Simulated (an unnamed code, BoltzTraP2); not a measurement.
# Carriers in NaLaS2, part 2 of 3

Wanted: the gap, valleys, effective masses and constant-relaxation-time transport of NaLaS2.

unnamed code; DFT LDA, scalar-relativistic, plane waves, PAW.

So far, gap on the ground-state mesh (eV): step 2 (a first look on a coarse mesh) 2.41; step 3 (relaxing cell and atoms, k-mesh 9×9×9, smearing width 0.02 eV) 2.38. The relaxed cell has a = 4.152, c = 19.159 Å (conventional setting).

## Step 5: Bands over the whole zone

A mesh of 18×18×18 points at fixed density shows where the extrema lie and feeds the interpolation.

Input file input.yaml:

```yaml
crystal:
  lattice:
    - [2.076206865, 1.1986985924, 6.3862714977]
    - [-2.076206865, 1.1986985924, 6.3862714977]
    - [0.0, -2.3973971848, 6.3862714977]
  atoms:
    - { symbol: Na, position: [0.5, 0.5, 0.5] }
    - { symbol: La, position: [1.0, 0.0, 0.0] }
    - { symbol: S, position: [0.7464503156, 0.7464503156, 0.7464503156] }
    - { symbol: S, position: [0.2535496844, 0.2535496844, 0.2535496844] }
kpoints:
  mp_grid: { grid: [9, 9, 9] }
  band_path:
    path:
      - [[0.0, 0.0, 0.0], [0.5, 0.5, 0.5], [0.80984599, 0.19015401, 0.5]]
      - [[0.5, -0.19015401, 0.19015401], [0.5, 0.0, 0.0], [0.0, 0.0, 0.0], [0.34507701, -0.34507701, 0.0]]
      - [[0.65492299, 0.0, 0.34507701], [0.5, 0.0, 0.5], [0.0, 0.0, 0.0]]
    npoints: 8
hamiltonian:
  xc: lda
scf:
  occupations: { method: gaussian, width: 0.01 }
  n_extra_bands: 10
output:
  eigenvalues: true
  boltztrap: { nscf_kmesh: [18, 18, 18] }
checkpoint:
  read: start.run
  write: ck
  compress: false
  write_wavefunctions: false
  write_every: 100000
```

Started as:

```
$ dft run input.yaml --threads 2 --pin off --max-ram 5120MiB --backend cpu --events-out ev --progress --plain --runs-dir out
```

Numbers of over 12 decimals in the logs are rounded to 6 here.

Output:

```text
[...]
Crystal: 4 atoms, lattice volume = 95.363 Å³
Basis set: ecut = 420 eV, 1833 PW (Γ), FFT grids on a1−a3, a2−a3, a3
Bands: 26, of which v1, the nominal top of the filled ones, is band 16 counted from 1 (15 counted from 0)
Symmetry: 12 space group operations
[...]
k-points: 85 of 729
[...]
SCF iter   1: F=—  HF=-9289.278482 eV  |F-HF|=—  |Δ(HF+E_count)|=         —  Δρ=5.46e-7  dr2=1.33e-10  ethr=2.82e-7  ⟨swp⟩=3.0  Hψ=15549  notcnv=0
eigensolver tolerance schedule: the retry pair's looser diagonalisation over-reported the residual by 677842.60 of it (diagonalisation noise at an unbounded share of the residual, at the tolerance the schedule requests for it); recorded, not acted on — ethr = c·dr2/N_el stays at c = 1.0e-1
[...]
SCF iter   2: F=-9289.278482 eV  HF=-9289.278482 eV  |F-HF|=7.28e-11  |Δ(HF+E_count)|=   2.51e-8  Δρ=3.52e-7  dr2=6.85e-11  ethr=1.00e-12  ⟨swp⟩=5.4  Hψ=8014  notcnv=0
SCF 1 converged in 2 iterations: F = -9289.278482 eV  dr2 = 6.85e-11
[...]
NSCF: frozen V_eff on 59 k-points
[...]
SCF converged after 2 iterations
Free energy (F): -9289.278482 eV
[...]
Internal energy: -9289.278482 eV  (E = F + TS)
E sigma→0 (E₀):  -9289.278482 eV
Fermi energy:    6.942047 eV
[...]
--- Band table (eV; the first three rows and the last of 85) ---
  k-point 0: bands = [... 12 lower, 4.1345, 5.6489, 5.6489, 5.7179, 9.4114, 9.4114, 9.4306, 9.7119, ... 6 higher]
  k-point 1: bands = [... 12 lower, 4.1853, 5.2688, 5.5722, 5.7371, 9.0899, 9.4494, 9.6331, 9.7213, ... 6 higher]
  k-point 2: bands = [... 12 lower, 4.2743, 4.5179, 5.4528, 5.6231, 8.9037, 9.4862, 9.5503, 9.7397, ... 6 higher]
  k-point 84: bands = [... 12 lower, 4.2857, 4.9119, 5.2308, 5.4185, 9.0004, 9.5130, 9.5614, 9.6879, ... 6 higher]
```

Wall time 19 s (2 threads of Arm Neoverse V2, shared host); peak memory 0.83 GiB.

The electronic bands at the labelled points (eV, zero at the Fermi level of the run; v1 is the highest filled band, c1 the lowest empty one):

| point | v4 | v3 | v2 | v1 | c1 | c2 | c3 | c4 |
| --- | --- | --- | --- | --- | --- | --- | --- | --- |
| Γ | -2.81 | -1.29 | -1.29 | -1.22 | 2.47 | 2.47 | 2.49 | 2.77 |
| T | -2.72 | -2.67 | -1.44 | -1.44 | 2.42 | 2.56 | 2.56 | 2.71 |
| H2 | -2.75 | -2.49 | -1.86 | -1.42 | 2.05 | 2.26 | 2.49 | 2.72 |
| jump to H0 | -2.75 | -2.49 | -1.86 | -1.42 | 2.05 | 2.26 | 2.49 | 2.72 |
| L | -2.69 | -2.59 | -1.55 | -1.44 | 1.92 | 2.57 | 2.59 | 2.69 |
| Γ | -2.81 | -1.29 | -1.29 | -1.22 | 2.47 | 2.47 | 2.49 | 2.77 |
| S0 | -2.77 | -2.36 | -2.00 | -1.45 | 2.07 | 2.37 | 2.43 | 2.72 |
| jump to S2 | -2.77 | -2.36 | -2.00 | -1.45 | 2.07 | 2.37 | 2.43 | 2.72 |
| F | -2.49 | -2.07 | -1.67 | -1.59 | 1.16 | 2.46 | 2.58 | 2.71 |
| Γ | -2.81 | -1.29 | -1.29 | -1.22 | 2.47 | 2.47 | 2.49 | 2.77 |

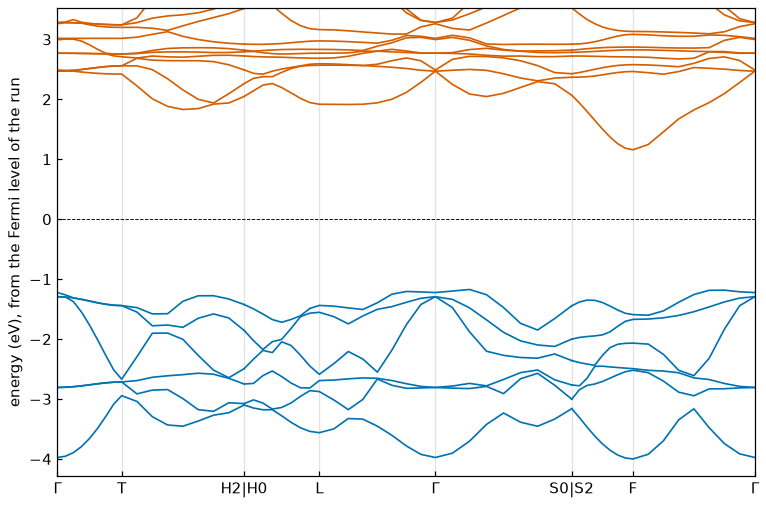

Electronic bands along the path; lines of filled and empty bands in two colours.

On this path the gap is indirect, 2.33 eV, with the valence top between Γ and S0 and the conduction bottom at F. The least direct gap is 2.75 eV.

## Step 6: Locating the extrema

An extremum need not lie on a mesh point. Small steps around each candidate give slope and curvature, and a Newton step moves towards the true extremum.

input.yaml, the sections that differ from step 5:

```yaml
kpoints:
  mp_grid: { grid: [9, 9, 9] }
output:
  eigenvalues: true
  eigenstates:
    kpoints:
      - [0.055555556, 0.111111111, -0.055555556]
      - [0.071873127, 0.09479354, -0.055555556]
      - [0.06497651, 0.120532065, -0.074397464]
      - [0.105747297, 0.161302853, -0.005363814]
      - [0.073755441, 0.106234466, -0.068878796]
      - [0.0604322, 0.092911226, -0.042232315]
      - [0.102584741, 0.135063767, -0.020064635]
      - [0.0316029, 0.064081925, -0.091046476]
      [... 30 more points cut here ...]
# crystal, hamiltonian, scf, checkpoint: as in step 5
```

Output:

```text
[...]
Crystal: 4 atoms, lattice volume = 95.363 Å³
Basis set: ecut = 420 eV, 1833 PW (Γ), FFT grids on a1−a3, a2−a3, a3
Bands: 26, of which v1, the nominal top of the filled ones, is band 16 counted from 1 (15 counted from 0)
Symmetry: 12 space group operations
[...]
k-points: 85 of 729
[...]
SCF iter   2: F=-9289.278482 eV  HF=-9289.278482 eV  |F-HF|=7.28e-11  |Δ(HF+E_count)|=   2.51e-8  Δρ=3.52e-7  dr2=6.85e-11  ethr=1.00e-12  ⟨swp⟩=5.4  Hψ=8014  notcnv=0
SCF 1 converged in 2 iterations: F = -9289.278482 eV  dr2 = 6.85e-11
[...]
SCF converged after 2 iterations
Free energy (F): -9289.278482 eV
[...]
Internal energy: -9289.278482 eV  (E = F + TS)
E sigma→0 (E₀):  -9289.278482 eV
Fermi energy:    6.942047 eV
[...]
--- Band table (eV; the first three rows and the last of 85) ---
  k-point 0: bands = [... 12 lower, 4.1345, 5.6489, 5.6489, 5.7179, 9.4114, 9.4114, 9.4306, 9.7119, ... 6 higher]
  k-point 1: bands = [... 12 lower, 4.1853, 5.2688, 5.5722, 5.7371, 9.0899, 9.4494, 9.6331, 9.7213, ... 6 higher]
  k-point 2: bands = [... 12 lower, 4.2743, 4.5179, 5.4528, 5.6231, 8.9037, 9.4862, 9.5503, 9.7397, ... 6 higher]
  k-point 84: bands = [... 12 lower, 4.2857, 4.9119, 5.2308, 5.4185, 9.0004, 9.5130, 9.5614, 9.6879, ... 6 higher]
```

Wall time 4.1 s (2 threads); peak memory 0.45 GiB.

## Step 7: Search between mesh points

input.yaml, the sections that differ from step 6:

```yaml
output:
  eigenvalues: true
  eigenstates:
    kpoints:
      - [0.013869416, 0.085541087, -0.07364276]
      - [0.019308606, 0.080101897, -0.07364276]
      - [0.017009734, 0.088681405, -0.079923396]
      - [0.030599996, 0.102271668, -0.05691218]
      - [0.019936044, 0.083915539, -0.078083841]
      - [0.015494964, 0.079474458, -0.06920168]
      - [0.029545811, 0.093525306, -0.061812453]
      - [0.005885197, 0.069864692, -0.085473067]
      [... 30 more points cut here ...]
# crystal, kpoints, hamiltonian, scf, checkpoint: as in step 6
```

Output:

```text
[...]
Crystal: 4 atoms, lattice volume = 95.363 Å³
Basis set: ecut = 420 eV, 1833 PW (Γ), FFT grids on a1−a3, a2−a3, a3
Bands: 26, of which v1, the nominal top of the filled ones, is band 16 counted from 1 (15 counted from 0)
Symmetry: 12 space group operations
[...]
k-points: 85 of 729
[...]
--- Band table (eV; the first three rows and the last of 85) ---
  k-point 0: bands = [... 12 lower, 4.1345, 5.6489, 5.6489, 5.7179, 9.4114, 9.4114, 9.4306, 9.7119, ... 6 higher]
  k-point 1: bands = [... 12 lower, 4.1853, 5.2688, 5.5722, 5.7371, 9.0899, 9.4494, 9.6331, 9.7213, ... 6 higher]
  k-point 2: bands = [... 12 lower, 4.2743, 4.5179, 5.4528, 5.6231, 8.9037, 9.4862, 9.5503, 9.7397, ... 6 higher]
  k-point 84: bands = [... 12 lower, 4.2857, 4.9119, 5.2308, 5.4185, 9.0004, 9.5130, 9.5614, 9.6879, ... 6 higher]
[key lines of the parts left out:]
SCF converged after 2 iterations
Free energy (F): -9289.278482 eV
Fermi energy:    6.942047 eV
```

Run time: 4 s. Hardware: 2 threads; peak memory 0.45 GiB.

## Step 8: Effective masses

Central differences along 13 directions give the curvature at each extremum. Two step lengths are used, which the caption names.

input.yaml, the sections that differ from step 7:

```yaml
output:
  eigenvalues: true
  eigenstates:
    kpoints:
      - [0.0, -0.5, -0.5]
      - [0.002643509, -0.502643509, -0.5]
      - [0.00152623, -0.49847377, -0.503052461]
      - [0.008131253, -0.491868747, -0.491868747]
      - [0.002948451, -0.500790035, -0.502158416]
      - [0.000790035, -0.502948451, -0.497841584]
      - [0.007618907, -0.496119578, -0.494250336]
      - [-0.003880422, -0.507618907, -0.505749664]
      [... 151 more points cut here ...]
# crystal, kpoints, hamiltonian, scf, checkpoint: as in step 7
```

Output:

```text
[...]
Crystal: 4 atoms, lattice volume = 95.363 Å³
Basis set: ecut = 420 eV, 1833 PW (Γ), FFT grids on a1−a3, a2−a3, a3
Bands: 26, of which v1, the nominal top of the filled ones, is band 16 counted from 1 (15 counted from 0)
Symmetry: 12 space group operations
[...]
k-points: 85 of 729
[...]
SCF iter   2: F=-9289.278482 eV  HF=-9289.278482 eV  |F-HF|=7.28e-11  |Δ(HF+E_count)|=   2.51e-8  Δρ=3.52e-7  dr2=6.85e-11  ethr=1.00e-12  ⟨swp⟩=5.4  Hψ=8014  notcnv=0
SCF 1 converged in 2 iterations: F = -9289.278482 eV  dr2 = 6.85e-11
[...]
SCF converged after 2 iterations
Free energy (F): -9289.278482 eV
[...]
Internal energy: -9289.278482 eV  (E = F + TS)
E sigma→0 (E₀):  -9289.278482 eV
Fermi energy:    6.942047 eV
[...]
--- Band table (eV; the first three rows and the last of 85) ---
  k-point 0: bands = [... 12 lower, 4.1345, 5.6489, 5.6489, 5.7179, 9.4114, 9.4114, 9.4306, 9.7119, ... 6 higher]
  k-point 1: bands = [... 12 lower, 4.1853, 5.2688, 5.5722, 5.7371, 9.0899, 9.4494, 9.6331, 9.7213, ... 6 higher]
  k-point 2: bands = [... 12 lower, 4.2743, 4.5179, 5.4528, 5.6231, 8.9037, 9.4862, 9.5503, 9.7397, ... 6 higher]
  k-point 84: bands = [... 12 lower, 4.2857, 4.9119, 5.2308, 5.4185, 9.0004, 9.5130, 9.5614, 9.6879, ... 6 higher]
```

It took 7.2 s on 2 threads; peak memory 0.45 GiB; 14 s of CPU time.

Numbers from this step:

```yaml
gap: 2.330 eV
least_direct_gap_at_the_extrema: 2.749 eV
```

Principal masses from central differences at 0.008 and 0.03 1/Å; none where several bands meet, where no mass tensor could be fitted or where the gap at the point is too small for a parabola. Band extrema:

| band | point | k1 | k2 | k3 | valleys in the zone | degeneracy | E - E_VBM (eV) | direct gap there (eV) | m1 (m_e) | m2 (m_e) | m3 (m_e) | DOS mass of one valley (m_e) | conductivity mass (m_e) | non-parabolicity (1/eV) |
| --- | --- | --- | --- | --- | --- | --- | --- | --- | --- | --- | --- | --- | --- | --- |
| conduction | F | 0 | -0.5 | -0.5 | 3 | 1 | 2.33 | 2.749 | 0.406 | 0.479 | 1.78 | 0.702 | 0.587 | - |
| valence | Γ-S_0 0.23 | -6.00e-4 | 0.0798 | -0.0803 | 6 | 1 | 0 | 3.276 | 0.822 | 1.2 | 22.2 | 2.8 | 1.43 | - |
| valence | (0.29,0.5,0.71) | 0.2874 | -0.5 | -0.2874 | 6 | 1 | -0.0964 | 3.15 | 0.61 | 1.44 | 2.1 | 1.23 | 1.07 | - |

Cartesian directions of the cell. Directional masses, by row:

| band | point | branch from the edge | offset from the edge (eV) | m along 100 (m_e) | m along 010 (m_e) | m along 001 (m_e) | m along 110 (m_e) | m along 101 (m_e) | m along 011 (m_e) | m along 111 (m_e) |
| --- | --- | --- | --- | --- | --- | --- | --- | --- | --- | --- |
| conduction | F | 1 | 0 | 0.722 | 0.54 | 0.534 | 0.823 | 1.15 | 0.704 | 1.58 |
| valence | Γ-S_0 0.23 | 1 | 0 | 1.88 | 1.37 | 1.2 | 2.2 | 4.87 | 1.97 | 12.4 |
| valence | (0.29,0.5,0.71) | 1 | 0 | 0.866 | 1.18 | 1.24 | 1.36 | 1.9 | 0.919 | 1.6 |

The refined gap is 2.330 eV, 48 meV under the value on the ground-state mesh, which misses an extremum. Spin–orbit coupling is left out, and with these heavy atoms it can move the edges and change the masses.

(Part 2 of 3 ends here.)

[Launcher and loader lines and one remark on files are left out of these logs.]

[Logs are printed without paths, hosts, clocks, repeated set-up lines and the standing remarks that a program may print on its own settings, such as how far it seeks lower states.]

[Hosts, paths, dates, database ids (printed as entryN), source tags and the programs' standing remarks are cut or masked in the printed files.]
